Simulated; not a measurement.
Single-point calculation of La2Fe2Si2C

La2Fe2Si2C (7 atoms in the cell), computed with DFT PBEsol, scalar-relativistic, plane waves, PAW, spin-polarised.

The structure derives from a Materials Project entry. Figures and captions count atoms from 1; the log counts them from 0 in places.

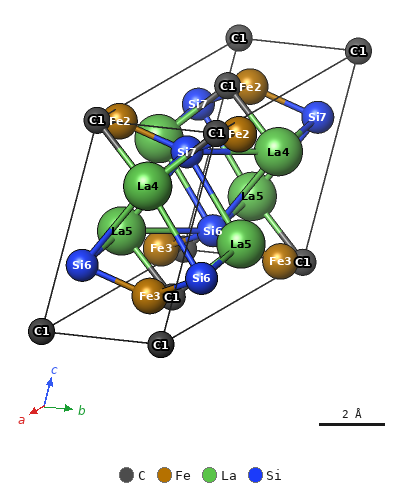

Figure 1. The structure (ball-and-stick view of the cell 2 times as large as that of the calculation, set on its symmetry axes, seen slightly off an axis; atoms are numbered from 1 in the order of the input). An atom can appear more than once, as a periodic image.

**Input file**
```yaml
crystal:
  lattice:
    - [5.48235168, -2.00450015, 0.0]
    - [5.48235168, 2.00450015, 0.0]
    - [-4.28878762, 0.0, 5.69701821]
  atoms:
    - { symbol: C, position: [0.0, 0.0, 0.0] }
    - { symbol: Fe, position: [0.81143634, 0.81143634, 0.92229813], spin: 2.5 }
    - { symbol: Fe, position: [0.18856366, 0.18856366, 0.07770187], spin: 2.5 }
    - { symbol: La, position: [0.44545774, 0.44545774, 0.69737625] }
    - { symbol: La, position: [0.55454226, 0.55454226, 0.30262375] }
    - { symbol: Si, position: [0.80670891, 0.80670891, 0.23795538] }
    - { symbol: Si, position: [0.19329109, 0.19329109, 0.76204462] }
basis:
  ecutwfc: 420
kpoints:
  mp_grid: { grid: [6, 6, 4] }
hamiltonian:
  xc: pbesol
scf:
  occupations: { method: gaussian, width: 0.1 }
  lower_state_search: "off"
output:
  forces: true
  stress: true
  eigenvalues: true
  populations: true
magnetization:
  spin_polarized: true
```

Launched with:
```bash
dft run input.yaml --threads 8 --pin off --max-ram 14336MiB --backend cpu --events-out ev --progress --plain --runs-dir out
```

**The program's output**
```
La: projections on atomic orbitals take those of the free atom [Kr 4d10] 4f0 5s2 5p6 5d1 6s2, of charge +0.00 (hamiltonian.pseudopotentials.projection_atoms); the dataset's partial waves leave at most 1.9e-5 of an orbital's norm unspanned inside its sphere
Engine: dft, aarch64-unknown-linux-gnu
Pseudopotentials: kind: paw
Pseudopotential: C, paw, valence charge 4, recommended cutoff 420 eV (normal), C.paw
Pseudopotential: Fe, paw, valence charge 16, recommended cutoff 420 eV (normal), Fe.paw
Pseudopotential: La, paw, valence charge 11, recommended cutoff 420 eV (normal), La.paw
Pseudopotential: Si, paw, valence charge 4, recommended cutoff 420 eV (normal), Si.paw
Functional definition: PBEsol
  exchange = pbesol_x
  correlation = pbesol_c
Crystal: 7 atoms, lattice volume = 125.213 Å³
Basis set: ecut = 420 eV, 2445 PW (Γ), exchange–correlation on 80×80×96 points (8 copies of the dense FFT grid, shifted against one another)
Bands: 43, of which v1, the nominal top of the filled ones, is band 33 counted from 1 (32 counted from 0)
Symmetry: 4 space group operations
Space group: C2/m (ITA 12), of the structure as read, at distance tolerance 5.0e-5 Å
Magnetic group: BNS 12.58 (UNI 65), of the structure as read, at distance tolerance 5.0e-5 Å
k-points: 47 of 144
Non-local potential: C, projectors of the file, l = 0: 2, l = 1: 2, l = 2: 1
Non-local potential: Fe, projectors of the file, l = 0: 3, l = 1: 2, l = 2: 3, l = 3: 1
Non-local potential: La, projectors of the file, l = 0: 3, l = 1: 2, l = 2: 2, l = 3: 3
Non-local potential: Si, projectors of the file, l = 0: 2, l = 1: 2, l = 2: 2
PAW form: soft (Blöchl's): semilocal exchange-correlation on the pseudo side does not see the compensation charge
PAW frozen core: C, regenerated for the run's functional, and the local potential with it (the file was generated under x = pbe(κ = 0.804, μ = 0.2195149727645171), c = pbe(β = 0.06672455060314922))
PAW frozen core: Fe, regenerated for the run's functional, and the local potential with it (the file was generated under x = pbe(κ = 0.804, μ = 0.2195149727645171), c = pbe(β = 0.06672455060314922))
PAW frozen core: La, regenerated for the run's functional, and the local potential with it (the file was generated under x = pbe(κ = 0.804, μ = 0.2195149727645171), c = pbe(β = 0.06672455060314922))
PAW frozen core: Si, regenerated for the run's functional, and the local potential with it (the file was generated under x = pbe(κ = 0.804, μ = 0.2195149727645171), c = pbe(β = 0.06672455060314922))
PAW one-centre angular grid: C, 110 points (default); XC on 64 Gauss nodes
PAW one-centre angular grid: Fe, 590 points (default); XC on 64 Gauss nodes
PAW one-centre angular grid: La, 590 points (default); XC on 64 Gauss nodes
PAW one-centre angular grid: Si, 110 points (default); XC on 64 Gauss nodes
Initial density: superposition of atomic densities (chi_scale 0.1, normalization cell, long waves kept (reshape's long-wave potential 0.04 eV rms))
Starting moments: Σ|m| = 5 μB on 2 of 7 sites
Initial wavefunctions: pseudopotential atomic-orbital guess
Functional: x = pbesol(κ = 0.804, μ = 0.12345679012345678), c = pbesol(β = 0.046)
SCF iter   1: F=—  HF=-22715.622761 eV  |F-HF|=—  |Δ(HF+E_count)|=         —  Δρ=1.26e-1 (↑1.26e-1 ↓4.13e-2)  dr2=2.88e1  dr2_m=2.52e0  M=2.442 μB ∫|m|=3.638 μB  β_m=0.30  ethr=3.10e-3  ⟨swp⟩=5.6  Hψ=15732  notcnv=0
preconditioner: auto → Kerker (q_TF=auto, 2.452 Å⁻¹)  [metal: Δε(μ)=0.001 eV  Ē_g=8.487 eV  σ=0.100 eV  W_gap=0.01  n_scr=36 (ndim 8)  ℏωp=22.5 eV  f_vac=0.000  D(μ)=7.83/eV (n_scr^D=84)]
spin=Collinear: Kerker preconditioning applied to the charge; magnetization (m = ρ↑ − ρ↓) channel mixes plain (no charge-response kernel on spin).
SCF iter   2: F=—  HF=-22715.984246 eV  |F-HF|=—  |Δ(HF+E_count)|=   3.61e-1  Δρ=1.26e-1 (↑2.13e-2 ↓1.26e-1)  dr2=2.98e1  dr2_m=3.81e0  M=1.359 μB ∫|m|=2.266 μB  β_m=0.30  ethr=3.10e-3  ⟨swp⟩=4.7  Hψ=10932  notcnv=0  defer=374
SCF iter   3: F=—  HF=-22714.042658 eV  |F-HF|=—  |Δ(HF+E_count)|=    1.94e0  Δρ=4.36e-2 (↑4.36e-2 ↓3.76e-2)  dr2=9.72e-1  dr2_m=1.72e0  M=1.347 μB ∫|m|=2.489 μB  β_m=0.30  ethr=3.10e-3  ⟨swp⟩=4.6  Hψ=9239  notcnv=0  defer=387
SCF iter   4: F=—  HF=-22713.982651 eV  |F-HF|=—  |Δ(HF+E_count)|=   6.00e-2  Δρ=3.38e-2 (↑3.38e-2 ↓3.21e-2)  dr2=3.52e-1  dr2_m=1.20e0  M=1.167 μB ∫|m|=2.284 μB  β_m=0.30  ethr=1.47e-3  ⟨swp⟩=3.0  Hψ=5794  notcnv=0  defer=392
SCF iter   5: F=—  HF=-22714.018616 eV  |F-HF|=—  |Δ(HF+E_count)|=   3.60e-2  Δρ=3.11e-2 (↑2.31e-2 ↓3.11e-2)  dr2=1.37e-1  dr2_m=8.38e-1  M=1.027 μB ∫|m|=2.085 μB  β_m=0.30  ethr=5.34e-4  ⟨swp⟩=2.9  Hψ=6035  notcnv=0  defer=392
SCF iter   6: F=—  HF=-22714.083152 eV  |F-HF|=—  |Δ(HF+E_count)|=   6.45e-2  Δρ=2.41e-2 (↑2.29e-2 ↓2.41e-2)  dr2=1.03e-2  dr2_m=6.33e-1  M=0.880 μB ∫|m|=1.897 μB  β_m=0.30  ethr=2.07e-4  ⟨swp⟩=2.1  Hψ=4912  notcnv=0  defer=391
SCF iter   7: F=—  HF=-22714.137024 eV  |F-HF|=—  |Δ(HF+E_count)|=   5.39e-2  Δρ=2.08e-2 (↑2.08e-2 ↓2.07e-2)  dr2=1.71e-3  dr2_m=4.93e-1  M=0.748 μB ∫|m|=1.714 μB  β_m=0.30  ethr=1.55e-5  ⟨swp⟩=2.1  Hψ=6396  notcnv=0  defer=388
SCF iter   8: F=—  HF=-22714.181015 eV  |F-HF|=—  |Δ(HF+E_count)|=   4.40e-2  Δρ=1.93e-2 (↑1.93e-2 ↓1.78e-2)  dr2=2.67e-3  dr2_m=3.94e-1  M=0.625 μB ∫|m|=1.540 μB  β_m=0.30  ethr=2.59e-6  ⟨swp⟩=2.7  Hψ=7571  notcnv=0  defer=385
SCF iter   9: F=—  HF=-22714.215336 eV  |F-HF|=—  |Δ(HF+E_count)|=   3.43e-2  Δρ=1.66e-2 (↑1.66e-2 ↓1.63e-2)  dr2=4.59e-4  dr2_m=3.12e-1  M=0.527 μB ∫|m|=1.380 μB  β_m=0.30  ethr=2.59e-6  ⟨swp⟩=2.9  Hψ=7698  notcnv=0  defer=383
Mixer restart at iter 9: flushing history
spin-set hold released at iteration 9 (site moments contracting): the magnetisation degrees of freedom join the quasi-Newton model from the next iteration; the mixer history was flushed
SCF iter  10: F=—  HF=-22714.242696 eV  |F-HF|=—  |Δ(HF+E_count)|=   2.74e-2  Δρ=1.47e-2 (↑1.47e-2 ↓1.46e-2)  dr2=6.77e-4  dr2_m=2.45e-1  M=0.448 μB ∫|m|=1.235 μB  β_m=0.28  ethr=6.96e-7  ⟨swp⟩=3.1  Hψ=8038  notcnv=0  defer=377
SCF iter  11: F=—  HF=-22714.310946 eV  |F-HF|=—  |Δ(HF+E_count)|=   6.83e-2  Δρ=9.21e-3 (↑9.21e-3 ↓6.85e-3)  dr2=6.63e-3  dr2_m=7.40e-2  M=0.232 μB ∫|m|=0.734 μB  β_m=0.52  ethr=6.96e-7  ⟨swp⟩=3.8  Hψ=9667  notcnv=0  defer=376
SCF iter  12: F=—  HF=-22714.341282 eV  |F-HF|=—  |Δ(HF+E_count)|=   3.03e-2  Δρ=3.07e-3 (↑3.07e-3 ↓2.19e-3)  dr2=2.27e-2  dr2_m=2.64e-3  M=0.003 μB ∫|m|=0.101 μB  β_m=0.46  ethr=6.96e-7  ⟨swp⟩=3.8  Hψ=9990  notcnv=0  defer=373
SCF iter  13: F=—  HF=-22714.341305 eV  |F-HF|=—  |Δ(HF+E_count)|=   2.25e-5  Δρ=9.66e-4 (↑8.99e-4 ↓9.66e-4)  dr2=1.17e-4  dr2_m=9.42e-4  M=0.020 μB ∫|m|=0.115 μB  β_m=0.73  ethr=6.96e-7  ⟨swp⟩=3.0  Hψ=8372  notcnv=0  defer=345
SCF iter  14: F=—  HF=-22714.342885 eV  |F-HF|=—  |Δ(HF+E_count)|=   1.58e-3  Δρ=5.86e-4 (↑5.86e-4 ↓4.72e-4)  dr2=2.61e-5  dr2_m=3.06e-4  M=0.020 μB ∫|m|=0.056 μB  β_m=0.74  ethr=1.77e-7  ⟨swp⟩=3.1  Hψ=8067  notcnv=0  defer=347
SCF iter  15: F=—  HF=-22714.343072 eV  |F-HF|=—  |Δ(HF+E_count)|=   1.87e-4  Δρ=1.37e-4 (↑5.79e-5 ↓1.37e-4)  dr2=2.55e-5  dr2_m=7.47e-6  M=0.005 μB ∫|m|=0.010 μB  β_m=0.80  ethr=3.96e-8  ⟨swp⟩=3.0  Hψ=8290  notcnv=0  defer=351
SCF iter  16: F=—  HF=-22714.343083 eV  |F-HF|=—  |Δ(HF+E_count)|=   1.06e-5  Δρ=2.65e-5 (↑2.65e-5 ↓2.35e-5)  dr2=9.88e-8  dr2_m=6.79e-7  M=0.002 μB ∫|m|=0.003 μB  β_m=0.90  ethr=3.86e-8  ⟨swp⟩=2.0  Hψ=5192  notcnv=0  defer=351
SCF iter  17: F=—  HF=-22714.343085 eV  |F-HF|=—  |Δ(HF+E_count)|=   1.99e-6  Δρ=1.54e-5 (↑9.15e-6 ↓1.54e-5)  dr2=5.88e-7  dr2_m=4.85e-8  M=0.000 μB ∫|m|=0.001 μB  β_m=0.92  ethr=1.50e-10  ⟨swp⟩=14.6  Hψ=24722  notcnv=0
iter 18 did not close the SCF: its close was put off for a magnetic moment that had not settled (scf_convergence_deferred on its scf_iter line)
SCF iter  18: F=-22714.343085 eV  HF=-22714.343085 eV  |F-HF|=4.99e-8  |Δ(HF+E_count)|=   8.52e-8  Δρ=4.35e-6 (↑4.35e-6 ↓2.98e-6)  dr2=5.87e-8  dr2_m=3.23e-9  M=0.000 μB ∫|m|=0.000 μB  β_m=0.96  ethr=1.50e-10  ⟨swp⟩=2.7  Hψ=15604  notcnv=0
iter 19 did not close the SCF: its close was put off for a magnetic moment that had not settled (scf_convergence_deferred on its scf_iter line)
SCF iter  19: F=-22714.343085 eV  HF=-22714.343085 eV  |F-HF|=1.32e-8  |Δ(HF+E_count)|=   5.36e-9  Δρ=1.70e-6 (↑1.67e-6 ↓1.70e-6)  dr2=1.32e-8  dr2_m=2.47e-10  M=0.000 μB ∫|m|=0.000 μB  β_m=0.88  ethr=8.89e-11  ⟨swp⟩=2.1  Hψ=11955  notcnv=0
SCF iter  20: F=-22714.343085 eV  HF=-22714.343085 eV  |F-HF|=5.07e-9  |Δ(HF+E_count)|=  8.00e-11  Δρ=1.04e-6 (↑9.50e-7 ↓1.04e-6)  dr2=5.21e-9  dr2_m=2.79e-11  M=0.000 μB ∫|m|=0.000 μB  ethr=1.99e-11  ⟨swp⟩=2.0  Hψ=11741  notcnv=0
WARN: the starting moments were not kept: the SCF closed with an absolute magnetisation of 1.8e-5 μB, where they sum to 5 μB in size (2 sites). That is at most 0.1 of that sum. Measured as dr2_m measures the in/out step, that magnetisation stands 2.9e-11 eV from none, at or under the dr2_threshold of 1.0e-7 eV: it is no larger than a step whose dr2_m would equal this threshold. The system may hold no moment; this SCF shows only that its start led to no more than that. To try another start: raise the starting moments (crystal.atoms[].spin, magnetization.per_species, magnetization.initial_magnetization, or on a non-collinear deck that types none of these the spinor_matrix: blocks that start its atoms; where the total moment is fixed, keep their sum and leave initial_magnetization as it is; typed ones take the place of any that the run laid by itself, positive ones on a crystal's lanthanoids without a Hubbard term where scf.initial_density.shell_occupations: [] is typed) or, if the notice of its spin-set hold's release reads "site moments contracting" or "site moments show no strong build", lengthen the hold (scf.mixing.spin_hold: { on: { confirm: 4 } }). Each may lead to a state that holds a moment. A second SCF, from the converged charge density, with the starting moments and any scf.initial_density.shell_occupations laid on it anew, would have followed, and was not run: the deck does not ask for one (magnetization.retry_lost_moments is false, the default). To let it run, set magnetization.retry_lost_moments: true and run the deck again, where that key's refused combinations let it; where memory then withholds it, that run's warning says so.
SCF 1 converged in 20 iterations: F = -22714.343085 eV  dr2 = 5.21e-9
  greatest PAW one-centre occupation: 1.000 electrons in one spin orbital (limit 2), on the Fe atom at site 2 (counted from 0), in its partial waves of l = 0
```

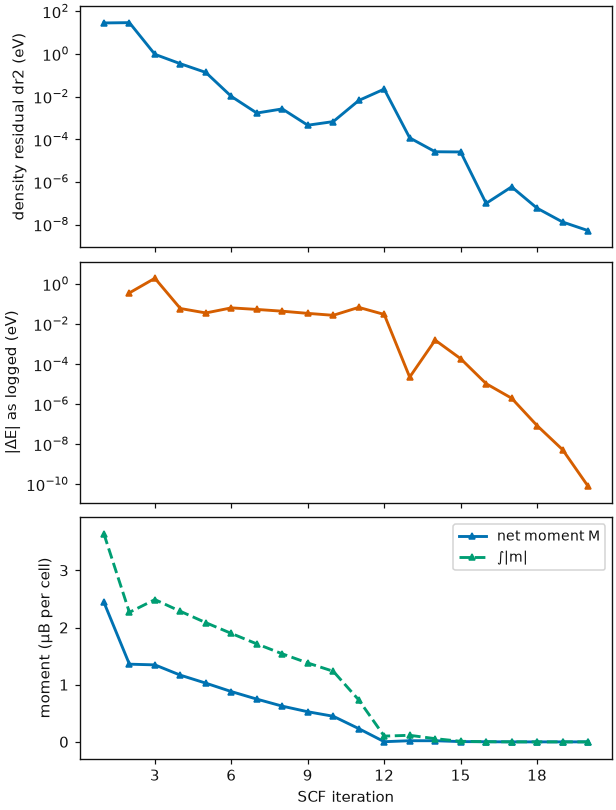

Figure 2. Convergence of the self-consistent field: density residual dr2, size of the energy change and magnetic moment against the SCF iteration. The residual falls unevenly and jumps up by a factor of two or more 3 times on the way down. The net moment goes from 2.4 to 0.0 μB per cell, and ∫|m| falls to zero.

```
SCF converged after 20 iterations
Magnetization: 0.0000 μB (33.0000 up, 33.0000 down)
Absolute magnetization: 0.0000 μB (∫|ρ↑−ρ↓|, with the PAW one-centre terms)
Spin contamination: 0.0000 ħ² per cell (⟨S²⟩ above its minimum at these occupations)
Per-site moments (μB) at R_I (Å): [(9.13503185160167e-7, 0.7383340483579341), (-2.0842725878593106e-6, 0.7383340483579341), (-2.084272587887458e-6, 0.7383340483579343), (1.053148641106893e-6, 1.128183252706158), (1.053148641082321e-6, 1.1281832527061582), (-8.109419886031353e-9, 0.9415192822677031), (-8.109419895125365e-9, 0.9415192822677038)]
Free energy (F): -22714.343085 eV
Harris-Foulkes:  -22714.343085 eV  (|F-HF|=5.07e-9)
Internal energy: -22714.327755 eV  (E = F + TS)
E sigma→0 (E₀):  -22714.335420 eV
Entropy (-TS):   -0.015330 eV (-2.190 meV/atom)
Fermi energy:    12.468910 eV
--- Per-component energies (eV) ---
  E_band       = -590.225336
  E_kinetic    = 1266.136552
  E_local      = -7647.275557  (includes V_loc(G=0)·N_el)
  E_nonlocal   = 700.881304
  E_hartree    = 3287.721246
  E_xc         = -673.349404
  E_vxc        = -757.309147  (∫ρ·V_xc dr)
  E_paw        = -14414.385668  (= ΣΔE_a)
  E_vpaw       = -728.110697  (= ΣTr[D̂ρ^β])
  E_aug_tail   = 0.001795  (compensation charges beyond the density's cutoff)
  E_ewald      = -5234.839667
  E_core_change = 0.781644  (= ΣΔE_core)
  E_smearing   = -0.015330  (= −TS)
  E_closure    = 0.000000  (closes the sum)
  Σ components = -22714.343085   (vs F -22714.343085, Δ=0.00e0)
--- Forces (eV/Å), atoms counted from 1 ---
  atom   1  C     -0.00000000     0.00000000     0.00000000
  atom   2  Fe     0.14128282     0.00000000     0.02716007
  atom   3  Fe    -0.14128282     0.00000000    -0.02716007
  atom   4  La    -0.05917456     0.00000000     0.11989324
  atom   5  La     0.05917456     0.00000000    -0.11989324
  atom   6  Si     0.01836297     0.00000000     0.06815334
  atom   7  Si    -0.01836297     0.00000000    -0.06815334
  max |Σ_I F_I| component: 0.00e0 eV/Å
--- Stress (GPa, compression-positive) ---
       -4.458660      -0.000000      -0.060022
       -0.000000      -3.920518       0.000000
       -0.060021       0.000000      -4.112078
  P = ⅓ Tr σ = -4.1638 GPa (-41.638 kbar)
--- Band table (eV; the first three rows and the last of 94) ---
  k-point 0 ↑: bands = ["-74.0415", "-74.0387", "-40.4468", "-40.4304", "-40.2121", "-40.1952", "-40.1420", "-40.1417", "-19.7800", "-19.6568", "-4.1563", "-3.7101", "-3.4062", "-3.3031", "-3.2458", "-3.2401", "2.0436", "4.1094", "5.0927", "8.4337", "8.7684", "9.0162", "9.0907", "9.6968", "9.8046", "9.9907", "10.3151", "10.4307", "11.0831", "11.5846", "11.8828", "12.2255", "12.3820", "12.4227", "12.8799", "12.9184", "14.3586", "14.4069", "14.7032", "14.7083", "14.8026", "14.8108", "14.8264"]
  k-point 1 ↑: bands = ["-74.0415", "-74.0387", "-40.4468", "-40.4304", "-40.2121", "-40.1952", "-40.1420", "-40.1417", "-19.7643", "-19.6727", "-4.0634", "-3.7532", "-3.4055", "-3.3512", "-3.3159", "-3.2271", "2.2485", "4.1112", "4.9648", "8.3009", "8.6029", "9.0729", "9.4465", "9.8239", "9.8725", "10.0044", "10.0177", "10.4014", "10.9995", "11.6001", "11.7815", "12.3492", "12.3916", "12.7589", "13.0399", "13.1862", "14.0898", "14.2984", "14.4663", "14.6053", "14.7115", "14.7764", "14.8320"]
  k-point 2 ↑: bands = ["-74.0415", "-74.0387", "-40.4468", "-40.4304", "-40.2121", "-40.1952", "-40.1420", "-40.1417", "-19.7385", "-19.6985", "-3.8896", "-3.8324", "-3.5478", "-3.3564", "-3.3257", "-3.2171", "2.4649", "4.1867", "4.7313", "8.3133", "8.5973", "9.0531", "9.5383", "9.7576", "9.8035", "10.0854", "10.1226", "10.3182", "10.8843", "11.4848", "11.6543", "12.4792", "12.7376", "13.1328", "13.1882", "13.4959", "13.8012", "14.0962", "14.4196", "14.5301", "14.6107", "14.6216", "14.7206"]
  k-point 46 ↓: bands = ["-74.0416", "-74.0386", "-40.4471", "-40.4301", "-40.2124", "-40.1948", "-40.1423", "-40.1413", "-19.7326", "-19.7037", "-3.8786", "-3.8635", "-3.6151", "-3.3199", "-3.3044", "-3.2432", "2.5203", "3.8823", "5.5725", "7.9167", "8.7880", "8.8968", "8.9529", "10.0879", "10.1617", "10.1887", "10.3858", "10.4252", "11.0268", "11.3111", "11.6344", "11.6910", "12.0692", "12.9902", "13.5982", "13.8133", "14.1494", "14.2724", "14.3183", "14.3527", "14.3779", "14.6733", "14.7967"]
--- Löwdin populations: 7 sites ---
  site symbol       q [e]    m [muB]
     0      C      4.4251     0.0000
     1     Fe     15.6019    -0.0000
     2     Fe     15.6019    -0.0000
     3     La     10.8041     0.0000
     4     La     10.8041     0.0000
     5     Si      4.1712     0.0000
     6     Si      4.1712     0.0000
  spilling = 0.006371 (of n_electrons = 66.000000)
```

**File populations.tsv**
```
# site	symbol	l	j	q_up	q_dn
# orbitals = lowdin
# n_electrons = 66.000000
# spilling = 0.006371
# projection_atom_La: [Kr 4d10] 4f0 5s2 5p6 5d1 6s2
0	C	0_2S	-	0.682653	0.682653
0	C	1_2P	-	1.529906	1.529905
1	Fe	0_3S	-	0.981977	0.981977
1	Fe	0_4S	-	0.252700	0.252700
1	Fe	1_3P	-	2.992978	2.992978
1	Fe	2_3D	-	3.573294	3.573297
2	Fe	0_3S	-	0.981977	0.981977
2	Fe	0_4S	-	0.252700	0.252700
2	Fe	1_3P	-	2.992978	2.992978
2	Fe	2_3D	-	3.573294	3.573297
3	La	0_5S	-	0.961555	0.961555
3	La	0_6S	-	0.225961	0.225960
3	La	1_5P	-	2.967513	2.967513
3	La	2_5D	-	1.143967	1.143963
3	La	3_4F	-	0.103039	0.103039
4	La	0_5S	-	0.961555	0.961555
4	La	0_6S	-	0.225961	0.225960
4	La	1_5P	-	2.967513	2.967513
4	La	2_5D	-	1.143967	1.143963
4	La	3_4F	-	0.103039	0.103039
5	Si	0_3S	-	0.664252	0.664252
5	Si	1_3P	-	1.421370	1.421370
6	Si	0_3S	-	0.664252	0.664252
6	Si	1_3P	-	1.421370	1.421370
```

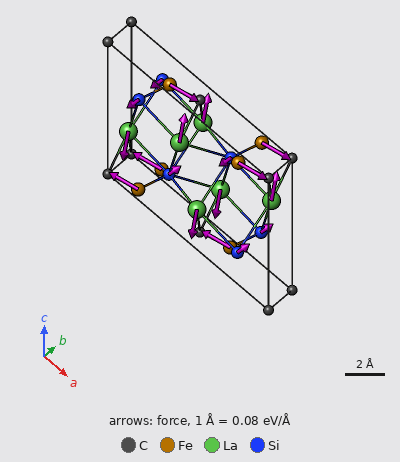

Figure 3. Forces on the atoms as pink arrows (ball-and-stick view of the cell 2 times as large as that of the calculation, set on its symmetry axes, seen slightly off an axis). The largest act on Fe2, Fe3 (0.14 eV/Å); La4, La5 (0.13 eV/Å); Si6, Si7 (0.07 eV/Å). Atoms are counted from 1 in the order of the input and aren't labelled in the picture. The geometry is not a stationary point of this energy.

**Key numbers**

```csv
quantity,value
outcome,converged
space group (tolerance 0.01 Å),C2/m (12)
electrons treated,66
free energy,−22714.3431 eV
Fermi energy,12.469 eV
gap on the k-point mesh,none (metallic)
net moment of the cell,0.00 μB
integrated absolute moment,0.00 μB
pressure,−4.16 GPa
largest force (length of the vector),0.144 eV/Å
hardware,"8 threads of Arm Neoverse V1, 24 GiB of memory available, shared host"
wall time,12 s (CPU time 84 s)
peak memory,0.91 GiB
```

**Remarks**

The electronic state found may not be the lowest one. Warnings of the run: some starting moments were not kept.
